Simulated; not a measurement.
# ZrZn: substituted relatives, part 3 of 3

Aim: put other elements on the sites of ZrZn (Zn → Hg, Zr → Hf; Zn → Ca; Zr → Hf), relax each crystal within the symmetry of the start, and see how size, gap and stability follow.

DFT PBEsol, scalar-relativistic, plane waves, PAW. Earlier steps stand in the parts before.

## Step 12: Relaxing cell and atoms (HfZn)

Input file input.yaml:

```yaml
crystal:
  lattice:
    - [3.2923369587, 0.0, 0.0]
    - [0.0, 3.2923369587, 0.0]
    - [0.0, 0.0, 3.2923369587]
  atoms:
    - { symbol: Hf, position: [0.5, 0.5, 0.5] }
    - { symbol: Zn, position: [0.0, 0.0, 0.0] }
basis:
  ecutwfc: 420
kpoints:
  mp_grid: { grid: [12, 12, 12] }
hamiltonian:
  xc: pbesol
scf:
  occupations: { method: gaussian, width: 0.1 }
output:
  forces: true
  stress: true
  eigenvalues: true
relax:
  adjacent_minimum: "off"
  f_tol: 0.01
  max_steps: 60
  cell: { stress_tol: 0.1 }
```

Command:

```sh
dft run input.yaml --threads 1 --pin off --max-ram 2560MiB --backend cpu --events-out ev --progress --plain --runs-dir out
```

Standard output:

```text
Warning: RAYON_NUM_THREADS=1 ignored (pool sized by the plan → 1); use --threads N
Engine: dft, aarch64-unknown-linux-gnu
Pseudopotentials: kind: paw
Pseudopotential: Hf, paw, valence charge 26, recommended cutoff 420 eV (normal), Hf.paw
Pseudopotential: Zn, paw, valence charge 12, recommended cutoff 420 eV (normal), Zn.paw
Functional definition: PBEsol
  exchange = pbesol_x
  correlation = pbesol_c
Crystal: 2 atoms, lattice volume = 35.687 Å³
Basis set: ecut = 420 eV, 739 PW (Γ), exchange–correlation on 48×48×48 points (8 copies of the dense FFT grid, shifted against one another)
Bands: 23, of which v1, the nominal top of the filled ones, is band 19 counted from 1 (18 counted from 0)
Symmetry: 48 space group operations
Space group: Pm-3m (ITA 221), of the structure as read, at distance tolerance 3.3e-5 Å
k-points: 84 of 1728
Non-local potential: Hf, projectors of the file, l = 0: 3, l = 1: 2, l = 2: 2, l = 3: 3
Non-local potential: Zn, projectors of the file, l = 0: 2, l = 1: 2, l = 2: 3, l = 3: 1
PAW form: soft (Blöchl's): semilocal exchange-correlation on the pseudo side does not see the compensation charge
PAW frozen core: Hf, regenerated for the run's functional, and the local potential with it (the file was generated under x = pbe(κ = 0.804, μ = 0.2195149727645171), c = pbe(β = 0.06672455060314922))
PAW frozen core: Zn, regenerated for the run's functional, and the local potential with it (the file was generated under x = pbe(κ = 0.804, μ = 0.2195149727645171), c = pbe(β = 0.06672455060314922))
PAW one-centre angular grid: Hf, 590 points (default); XC on 64 Gauss nodes
PAW one-centre angular grid: Zn, 590 points (default); XC on 64 Gauss nodes
Initial density: superposition of atomic densities (neutral atoms: chi_scale 0, normalization atom), corrected by the library's trained network
Initial wavefunctions: pseudopotential atomic-orbital guess
Functional: x = pbesol(κ = 0.804, μ = 0.12345679012345678), c = pbesol(β = 0.046)
SCF iter   1: F=—  HF=-18879.352031 eV  |F-HF|=—  |Δ(HF+E_count)|=         —  Δρ=2.47e-3  dr2=2.07e-3  ethr=1.77e-3  ⟨swp⟩=5.6  Hψ=7755  notcnv=0
preconditioner: auto → Kerker (q_TF=auto, 2.757 Å⁻¹)  [metal: Δε(μ)=0.031 eV  Ē_g=15.099 eV  σ=0.100 eV  W_gap=0.17  n_scr=18 (ndim 8)  ℏωp=37.3 eV  f_vac=0.000  D(μ)=0.48/eV (n_scr^D=0)]
SCF iter   2: F=—  HF=-18879.351894 eV  |F-HF|=—  |Δ(HF+E_count)|=   1.37e-4  Δρ=1.60e-3  dr2=4.57e-4  ethr=5.45e-6  ⟨swp⟩=2.2  Hψ=3583  notcnv=0
SCF iter   3: F=—  HF=-18879.351784 eV  |F-HF|=—  |Δ(HF+E_count)|=   1.10e-4  Δρ=8.72e-4  dr2=2.66e-4  ethr=1.20e-6  ⟨swp⟩=2.0  Hψ=2454  notcnv=0
SCF iter   4: F=—  HF=-18879.351756 eV  |F-HF|=—  |Δ(HF+E_count)|=   2.76e-5  Δρ=4.02e-4  dr2=5.85e-5  ethr=6.99e-7  ⟨swp⟩=1.9  Hψ=2150  notcnv=0
SCF iter   5: F=—  HF=-18879.351726 eV  |F-HF|=—  |Δ(HF+E_count)|=   3.03e-5  Δρ=1.13e-4  dr2=5.81e-6  ethr=1.54e-7  ⟨swp⟩=2.0  Hψ=3116  notcnv=0
SCF iter   6: F=—  HF=-18879.351725 eV  |F-HF|=—  |Δ(HF+E_count)|=   8.17e-7  Δρ=5.67e-5  dr2=6.42e-7  ethr=1.53e-8  ⟨swp⟩=2.1  Hψ=2810  notcnv=0
SCF iter   7: F=-18879.351725 eV  HF=-18879.351725 eV  |F-HF|=1.88e-8  |Δ(HF+E_count)|=   1.45e-7  Δρ=1.11e-5  dr2=2.74e-8  ethr=2.63e-10  ⟨swp⟩=4.7  Hψ=9842  notcnv=0
the search or the solves at the SCF's close seem to have found levels that the self-consistency loop had missed (the run counts 1). By its estimate they hold under 1e-12 electrons; where the run keeps them, the occupations were computed again with them
SCF 1 converged in 7 iterations: F = -18879.351725 eV  dr2 = 2.74e-8
relax step   1: F+E_penalty+E_count = -18879.35172464 eV  Δ(F+E_penalty+E_count) = +0.000e0 eV  max|allowed force component| = 5.262e-29 eV/Å  Δτ_max = 0.0000 Å  P = -3.922 GPa  Ω = 35.687 Å³  (7 SCF iters, dr2 threshold 1.00e-7 eV, accepted)
Crystal: 2 atoms, lattice volume = 32.862 Å³
Basis set: ecut = 420 eV, 619 PW (Γ), exchange–correlation on 48×48×48 points (8 copies of the dense FFT grid, shifted against one another)
Initial density: handed on by an earlier stage of this run
Initial wavefunctions: those handed on with the density
iter 1 solved again at ethr=1.42e-4 eV; its pass at ethr=3.10e-3 eV (dr2=5.40e-2 eV) is discarded
SCF iter   1: F=—  HF=-18879.348795 eV  |F-HF|=—  |Δ(HF+E_count)|=         —  Δρ=1.38e-2  dr2=5.45e-2  ethr=1.42e-4  ⟨swp⟩=1.4  Hψ=10271  notcnv=0
preconditioner: auto → Resta (q_TF=auto, 2.795 Å⁻¹)  ε∞=7.5  [insulator: Δε(μ)=0.201 eV  Ē_g=15.231 eV  σ=0.100 eV  W_gap=0.84  n_scr=18 (ndim 8)  ℏωp=38.9 eV  f_vac=0.000  D(μ)=0.19/eV (n_scr^D=0)  ε∞_Penn≈7.5]
SCF iter   2: F=—  HF=-18879.336876 eV  |F-HF|=—  |Δ(HF+E_count)|=   1.19e-2  Δρ=3.11e-3  dr2=1.80e-3  ethr=1.42e-4  ⟨swp⟩=2.0  Hψ=2895  notcnv=0
SCF iter   3: F=—  HF=-18879.333578 eV  |F-HF|=—  |Δ(HF+E_count)|=   3.30e-3  Δρ=2.66e-3  dr2=3.24e-3  ethr=4.73e-6  ⟨swp⟩=2.8  Hψ=3505  notcnv=0
SCF iter   4: F=—  HF=-18879.332642 eV  |F-HF|=—  |Δ(HF+E_count)|=   9.37e-4  Δρ=8.68e-4  dr2=3.95e-4  ethr=4.73e-6  ⟨swp⟩=2.0  Hψ=2591  notcnv=0
SCF iter   5: F=—  HF=-18879.332594 eV  |F-HF|=—  |Δ(HF+E_count)|=   4.79e-5  Δρ=2.88e-4  dr2=4.61e-5  ethr=1.04e-6  ⟨swp⟩=2.3  Hψ=2924  notcnv=0
SCF iter   6: F=—  HF=-18879.332557 eV  |F-HF|=—  |Δ(HF+E_count)|=   3.66e-5  Δρ=7.72e-5  dr2=2.41e-6  ethr=1.21e-7  ⟨swp⟩=2.0  Hψ=3214  notcnv=0
SCF iter   7: F=-18879.332557 eV  HF=-18879.332557 eV  |F-HF|=3.07e-8  |Δ(HF+E_count)|=   7.15e-7  Δρ=1.68e-5  dr2=8.93e-8  ethr=5.26e-10  ⟨swp⟩=4.6  Hψ=10492  notcnv=0
the search or the solves at the SCF's close seem to have found levels that the self-consistency loop had missed (the run counts 1). By its estimate they hold under 1e-12 electrons; where the run keeps them, the occupations were computed again with them
SCF 2 converged in 7 iterations: F = -18879.332557 eV  dr2 = 8.93e-8
relax step   2: F+E_penalty+E_count = -18879.33255651 eV  Δ(F+E_penalty+E_count) = +1.917e-2 eV  max|allowed force component| = 2.584e-29 eV/Å  Δτ_max = 0.0000 Å  P = +6.995 GPa  Ω = 32.862 Å³  energy of the carried Pulay correction = +9.789e-4 eV  (7 SCF iters, dr2 threshold 2.00e-7 eV, rejected (line search))
Crystal: 2 atoms, lattice volume = 34.618 Å³
Basis set: ecut = 420 eV, 691 PW (Γ), exchange–correlation on 48×48×48 points (8 copies of the dense FFT grid, shifted against one another)
iter 1 solved again at ethr=6.12e-5 eV; its pass at ethr=3.10e-3 eV (dr2=2.32e-2 eV) is discarded
SCF iter   1: F=—  HF=-18879.373966 eV  |F-HF|=—  |Δ(HF+E_count)|=         —  Δρ=8.63e-3  dr2=2.35e-2  ethr=6.12e-5  ⟨swp⟩=1.5  Hψ=9807  notcnv=0
preconditioner: auto → Kerker (q_TF=auto, 2.771 Å⁻¹)  [metal: Δε(μ)=0.037 eV  Ē_g=15.266 eV  σ=0.100 eV  W_gap=0.20  n_scr=18 (ndim 8)  ℏωp=37.9 eV  f_vac=0.000  D(μ)=0.47/eV (n_scr^D=0)]
SCF iter   2: F=—  HF=-18879.368786 eV  |F-HF|=—  |Δ(HF+E_count)|=   5.18e-3  Δρ=1.90e-3  dr2=1.78e-3  ethr=6.12e-5  ⟨swp⟩=2.0  Hψ=2790  notcnv=0
SCF iter   3: F=—  HF=-18879.367315 eV  |F-HF|=—  |Δ(HF+E_count)|=   1.47e-3  Δρ=2.04e-3  dr2=2.21e-3  ethr=4.70e-6  ⟨swp⟩=2.0  Hψ=3112  notcnv=0
SCF iter   4: F=—  HF=-18879.366559 eV  |F-HF|=—  |Δ(HF+E_count)|=   7.55e-4  Δρ=8.20e-4  dr2=8.23e-5  ethr=4.70e-6  ⟨swp⟩=2.0  Hψ=2601  notcnv=0
SCF iter   5: F=—  HF=-18879.366647 eV  |F-HF|=—  |Δ(HF+E_count)|=   8.73e-5  Δρ=1.23e-4  dr2=9.32e-6  ethr=2.17e-7  ⟨swp⟩=2.3  Hψ=3171  notcnv=0
SCF iter   6: F=—  HF=-18879.366621 eV  |F-HF|=—  |Δ(HF+E_count)|=   2.59e-5  Δρ=9.13e-5  dr2=2.16e-6  ethr=2.45e-8  ⟨swp⟩=2.1  Hψ=3544  notcnv=0
SCF iter   7: F=—  HF=-18879.366619 eV  |F-HF|=—  |Δ(HF+E_count)|=   1.82e-6  Δρ=2.04e-5  dr2=7.18e-8  ethr=5.68e-9  ⟨swp⟩=2.0  Hψ=3525  notcnv=0
SCF iter   8: F=—  HF=-18879.366619 eV  |F-HF|=—  |Δ(HF+E_count)|=   9.42e-9  Δρ=4.24e-6  dr2=3.70e-9  ethr=1.89e-10  ⟨swp⟩=2.9  Hψ=3614  notcnv=0
SCF iter   9: F=—  HF=-18879.366619 eV  |F-HF|=—  |Δ(HF+E_count)|=  1.46e-10  Δρ=6.57e-7  dr2=9.50e-11  ethr=9.75e-12  ⟨swp⟩=2.9  Hψ=3553  notcnv=0
SCF iter  10: F=-18879.366619 eV  HF=-18879.366619 eV  |F-HF|=3.64e-12  |Δ(HF+E_count)|=  1.46e-11  Δρ=8.49e-8  dr2=1.62e-12  ethr=1.00e-12  ⟨swp⟩=5.2  Hψ=8149  notcnv=0
the search or the solves at the SCF's close seem to have found levels that the self-consistency loop had missed (the run counts 1). By its estimate they hold under 1e-12 electrons; where the run keeps them, the occupations were computed again with them
SCF 3 converged in 10 iterations: F = -18879.366619 eV  dr2 = 1.62e-12
relax step   3: F+E_penalty+E_count = -18879.36661901 eV  Δ(F+E_penalty+E_count) = -1.489e-2 eV  max|allowed force component| = 2.071e-29 eV/Å  Δτ_max = 0.0000 Å  P = -0.336 GPa  Ω = 34.618 Å³  energy of the carried Pulay correction = +3.612e-4 eV  (10 SCF iters, accepted)
Crystal: 2 atoms, lattice volume = 34.521 Å³
iter 1 solved again at ethr=1.55e-7 eV; its pass at ethr=3.10e-3 eV (dr2=5.87e-5 eV) is discarded
SCF iter   1: F=—  HF=-18879.366789 eV  |F-HF|=—  |Δ(HF+E_count)|=         —  Δρ=4.59e-4  dr2=6.49e-5  ethr=1.55e-7  ⟨swp⟩=2.5  Hψ=9395  notcnv=0
preconditioner: auto → Kerker (q_TF=auto, 2.772 Å⁻¹)  [metal: Δε(μ)=0.077 eV  Ē_g=15.197 eV  σ=0.100 eV  W_gap=0.41  n_scr=18 (ndim 8)  ℏωp=37.9 eV  f_vac=0.000  D(μ)=0.41/eV (n_scr^D=0)]
SCF iter   2: F=—  HF=-18879.366755 eV  |F-HF|=—  |Δ(HF+E_count)|=   3.44e-5  Δρ=9.98e-5  dr2=4.49e-6  ethr=1.55e-7  ⟨swp⟩=2.0  Hψ=2534  notcnv=0
SCF iter   3: F=—  HF=-18879.366750 eV  |F-HF|=—  |Δ(HF+E_count)|=   4.06e-6  Δρ=1.08e-4  dr2=6.04e-6  ethr=1.18e-8  ⟨swp⟩=2.0  Hψ=2531  notcnv=0
SCF iter   4: F=—  HF=-18879.366748 eV  |F-HF|=—  |Δ(HF+E_count)|=   2.10e-6  Δρ=4.09e-5  dr2=2.08e-7  ethr=1.18e-8  ⟨swp⟩=2.0  Hψ=2604  notcnv=0
SCF iter   5: F=-18879.366748 eV  HF=-18879.366749 eV  |F-HF|=1.90e-7  |Δ(HF+E_count)|=   2.92e-7  Δρ=9.46e-6  dr2=3.32e-8  ethr=5.26e-10  ⟨swp⟩=5.9  Hψ=8999  notcnv=0
SCF 4 converged in 5 iterations: F = -18879.366748 eV  dr2 = 3.32e-8
relax step   4: F+E_penalty+E_count = -18879.36674846 eV  Δ(F+E_penalty+E_count) = -1.294e-4 eV  max|allowed force component| = 1.466e-29 eV/Å  Δτ_max = 0.0000 Å  P = +0.019 GPa  Ω = 34.521 Å³  energy of the carried Pulay correction = +3.945e-4 eV  (5 SCF iters, dr2 threshold 2.00e-7 eV, accepted)
Initial wavefunctions: pseudopotential atomic-orbital guess (no wavefunctions were taken with the density)
iter 1 solved again at ethr=3.11e-8 eV; its pass at ethr=3.10e-3 eV (dr2=1.18e-5 eV) is discarded
SCF iter   1: F=—  HF=-18879.366385 eV  |F-HF|=—  |Δ(HF+E_count)|=         —  Δρ=4.01e-5  dr2=1.46e-7  ethr=3.11e-8  ⟨swp⟩=3.9  Hψ=14327  notcnv=0
preconditioner: auto → Kerker (q_TF=auto, 2.772 Å⁻¹)  [metal: Δε(μ)=0.075 eV  Ē_g=15.201 eV  σ=0.100 eV  W_gap=0.40  n_scr=18 (ndim 8)  ℏωp=37.9 eV  f_vac=0.000  D(μ)=0.41/eV (n_scr^D=0)]
SCF iter   2: F=—  HF=-18879.366359 eV  |F-HF|=—  |Δ(HF+E_count)|=   2.52e-5  Δρ=6.06e-5  dr2=6.87e-7  ethr=3.84e-10  ⟨swp⟩=3.2  Hψ=4517  notcnv=0
SCF iter   3: F=—  HF=-18879.366359 eV  |F-HF|=—  |Δ(HF+E_count)|=   1.16e-7  Δρ=2.37e-5  dr2=1.11e-7  ethr=3.84e-10  ⟨swp⟩=2.0  Hψ=3529  notcnv=0
SCF iter   4: F=—  HF=-18879.366359 eV  |F-HF|=—  |Δ(HF+E_count)|=   4.88e-8  Δρ=1.06e-5  dr2=3.04e-8  ethr=2.92e-10  ⟨swp⟩=2.0  Hψ=2410  notcnv=0
SCF iter   5: F=—  HF=-18879.366359 eV  |F-HF|=—  |Δ(HF+E_count)|=   1.32e-8  Δρ=2.95e-6  dr2=1.21e-9  ethr=7.99e-11  ⟨swp⟩=2.0  Hψ=3113  notcnv=0
SCF iter   6: F=—  HF=-18879.366359 eV  |F-HF|=—  |Δ(HF+E_count)|=   2.65e-9  Δρ=7.50e-7  dr2=1.10e-10  ethr=3.18e-12  ⟨swp⟩=2.3  Hψ=3460  notcnv=0
SCF iter   7: F=-18879.366359 eV  HF=-18879.366359 eV  |F-HF|=1.09e-11  |Δ(HF+E_count)|=  9.09e-11  Δρ=1.20e-7  dr2=7.35e-12  ethr=1.00e-12  ⟨swp⟩=5.5  Hψ=8579  notcnv=0
SCF 5 converged in 7 iterations: F = -18879.366359 eV  dr2 = 7.35e-12
relax step   5: F+E_penalty+E_count = -18879.36635913 eV  Δ(F+E_penalty+E_count) = +3.893e-4 eV  max|allowed force component| = 1.990e-29 eV/Å  Δτ_max = 0.0000 Å  P = +0.017 GPa  Ω = 34.521 Å³  stress off target by 1.72e-2 GPa  SCF on the basis re-selected at this cell (its energy is not comparable with the rows above)  (7 SCF iters)
basis re-selected at this cell: Δ(F+E_penalty+E_count) = +3.893e-4 eV, ΔP = -0.002 GPa vs the last step (what re-selecting the basis moved, of the pressure what is left beyond the Pulay correction that the steps carried, after the strain that the cell walked since its last selection, with what the two solves' SCF thresholds leave and, on support functions, any second-order correction that the steps lacked; it is no measure of the basis error at this ecutwfc). This SCF's stress stands 1.72e-2 GPa from its target on what of the cell is left free (relax.cell.stress_tol is 1.00e-1 GPa) and its largest allowed force component is 1.99e-29 eV/Å (relax.f_tol is 1.00e-2 eV/Å): within both
SCF converged after 7 iterations
Free energy (F): -18879.366359 eV
Harris-Foulkes:  -18879.366359 eV  (|F-HF|=1.09e-11)
Internal energy: -18879.364308 eV  (E = F + TS)
E sigma→0 (E₀):  -18879.365334 eV
Entropy (-TS):   -0.002051 eV (-1.025 meV/atom)
Fermi energy:    17.640215 eV
--- Per-component energies (eV) ---
  E_band       = 106.723873
  E_kinetic    = 556.630993
  E_local      = -6525.993085  (includes V_loc(G=0)·N_el)
  E_nonlocal   = -630.629515
  E_hartree    = 2995.938141
  E_xc         = -435.434148
  E_vxc        = -321.100329  (∫ρ·V_xc dr)
  E_paw        = -8590.902626  (= ΣΔE_a)
  E_vpaw       = 1035.939838  (= ΣTr[D̂ρ^β])
  E_aug_tail   = -0.000378  (compensation charges beyond the density's cutoff)
  E_ewald      = -6251.022136
  E_core_change = 2.048447  (= ΣΔE_core)
  E_smearing   = -0.002051  (= −TS)
  E_closure    = -0.000000  (closes the sum)
  Σ components = -18879.366359   (vs F -18879.366359, Δ=0.00e0)
--- Forces (eV/Å), atoms counted from 1 ---
  atom   1  Hf     0.00000000     0.00000000     0.00000000
  atom   2  Zn    -0.00000000     0.00000000    -0.00000000
  max |Σ_I F_I| component: 4.01e-29 eV/Å
--- Stress (GPa, compression-positive) ---
        0.017153      -0.000000      -0.000000
       -0.000000       0.017153      -0.000000
       -0.000000      -0.000000       0.017153
  P = ⅓ Tr σ = 0.0172 GPa (0.172 kbar)
--- Band table (eV; the first three rows and the last of 84) ---
  k-point 0: bands = ["-44.2807", "-12.8121", "-12.8121", "-12.8121", "5.7467", "5.7467", "5.7467", "5.7485", "5.7715", "5.7715", "5.7715", "8.5700", "10.1052", "10.1052", "10.5089", "10.5089", "10.5089", "16.8067", "16.8067", "21.9749", "21.9749", "21.9749", "23.2153"]
  k-point 1: bands = ["-44.2797", "-12.8367", "-12.8101", "-12.8101", "5.7455", "5.7475", "5.7475", "5.7477", "5.7689", "5.7722", "5.7722", "8.7014", "10.1177", "10.1305", "10.5056", "10.5056", "10.5129", "16.8049", "16.8236", "21.3310", "21.3310", "21.9793", "22.7501"]
  k-point 2: bands = ["-44.2770", "-12.9033", "-12.8046", "-12.8046", "5.7422", "5.7455", "5.7494", "5.7494", "5.7617", "5.7742", "5.7742", "9.0849", "10.1517", "10.2007", "10.4969", "10.4969", "10.5240", "16.6794", "16.8716", "20.4255", "20.4255", "21.9916", "21.9928"]
  k-point 83: bands = ["-44.2376", "-13.0763", "-13.0763", "-13.0763", "5.7155", "5.7574", "5.7574", "5.7574", "5.7706", "5.7706", "5.7706", "10.3169", "10.3169", "10.3169", "10.7679", "10.7679", "14.6807", "14.6807", "14.6807", "18.2574", "23.3280", "23.3280", "23.3280"]
--- Relaxed structure (4 steps of the walk, 3 accepted, 1 SCFs on fresh bases) ---
  F+E_penalty+E_count = -18879.36635913 eV   max|allowed force component| = 1.990e-29 eV/Å   (the final SCF, on the basis selected at the relaxed cell)
  cell:  # Å, volume = 34.5212 Å³
    - [3.2560820754094646, 7.703719777548943e-34, -6.419766481290786e-35]
    - [7.703719777548943e-34, 3.2560820754094646, 9.62964972193618e-35]
    - [1.2839532962581572e-34, 9.62964972193618e-35, 3.2560820754094646]
  atoms:
    - { symbol: Hf, position: [0.5, 0.5, 0.5] }
    - { symbol: Zn, position: [-1.4021215682743462e-46, 6.407917246313094e-48, 0.0] }
```

Run time: 27 s. Hardware: 1 thread of Arm Neoverse V1, shared host; peak memory 0.37 GiB.

Relaxation path:

```
step  energy from step 1 (eV/cell)  largest force component (eV/Å)  pressure (GPa)  volume (Å³)
   1                        0.0000                          0.0000           -3.92        35.69
   2                        0.0192                          0.0000            6.99        32.86
   3                       -0.0149                          0.0000           -0.34        34.62
   4                       -0.0150                          0.0000            0.02        34.52
   5                       -0.0146                          0.0000            0.02        34.52
```

Step 1 is the start. Step 5 repeats the geometry before it on a plane-wave basis chosen anew for that cell, so its energy need not be comparable with the rows above. Step 2 was tried and not accepted.

|  | before | after | change |
| --- | --- | --- | --- |
| a (Å) | 3.292 | 3.256 | -1.1 % |
| b (Å) | 3.292 | 3.256 | -1.1 % |
| c (Å) | 3.292 | 3.256 | -1.1 % |
| volume (Å³/atom) | 17.84 | 17.26 | -3.3 % |
| shortest distance (Å) | 2.851 | 2.820 | -1.1 % |
| space group (0.01 Å) | Pm-3m | Pm-3m | same |

Forces and stress were held to the start's 48 operations: a distortion of lower symmetry was not tested.

## Step 13: The crystals compared

Lengths are those of the vectors of the cell that was run:

```
            swap  formula  volume (Å³/atom)  a (Å)  b (Å)  c (Å)  gap (eV)  space group  ΔH_f (eV/atom)
            none     ZrZn             17.84  3.292  3.292  3.292     metal  Pm-3m (221)          -0.302
Zn → Hg, Zr → Hf     HfHg             20.31  3.437  3.437  3.437     metal  Pm-3m (221)          -0.124
         Zn → Ca     CaZr             27.60  3.807  3.807  3.807     metal  Pm-3m (221)           0.637
         Zr → Hf     HfZn             17.26  3.256  3.256  3.256     metal  Pm-3m (221)          -0.218
```

Lengths are those of the computed cell. Formation energies count from the elements' standard states in the same functional (gases as molecules), at zero temperature and without zero-point motion.

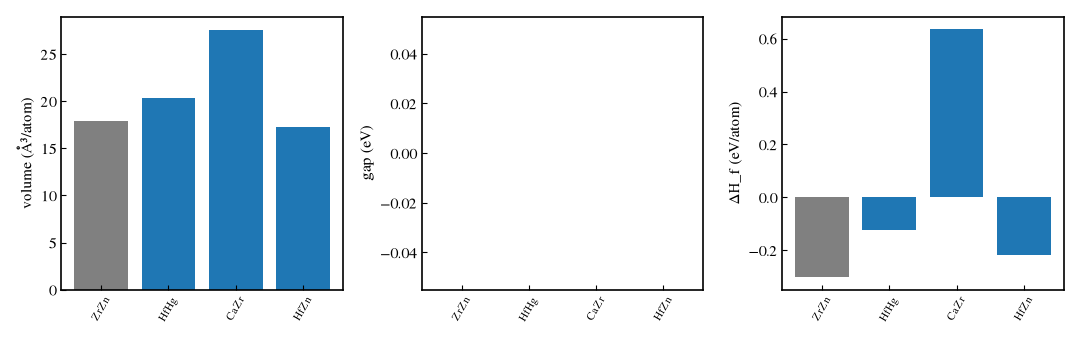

Volume, gap and formation energy of each crystal; the start is grey.

## Step 14: Outcome

The summary covers parts 1 to 3.

| quantity | value |
| --- | --- |
| Zn → Hg, Zr → Hf (HfHg) | 20.31 Å³/atom, gap none (metal), ΔH_f -0.12 eV/atom |
| Zn → Ca (CaZr) | 27.60 Å³/atom, gap none (metal), ΔH_f +0.64 eV/atom |
| Zr → Hf (HfZn) | 17.26 Å³/atom, gap none (metal), ΔH_f -0.22 eV/atom |

The volume per atom runs from -3.3 % (HfZn) to +54.7 % (CaZr) against the relaxed parent. All of them are metals at this level. ZrZn has the lowest formation energy in this structure (-0.30 eV/atom). CaZr lies above the elements, so it would not form from them in this structure. A negative value alone does not show stability: other structures and competing compounds were not computed. The runs treat Hf, Hg without spin-orbit coupling.
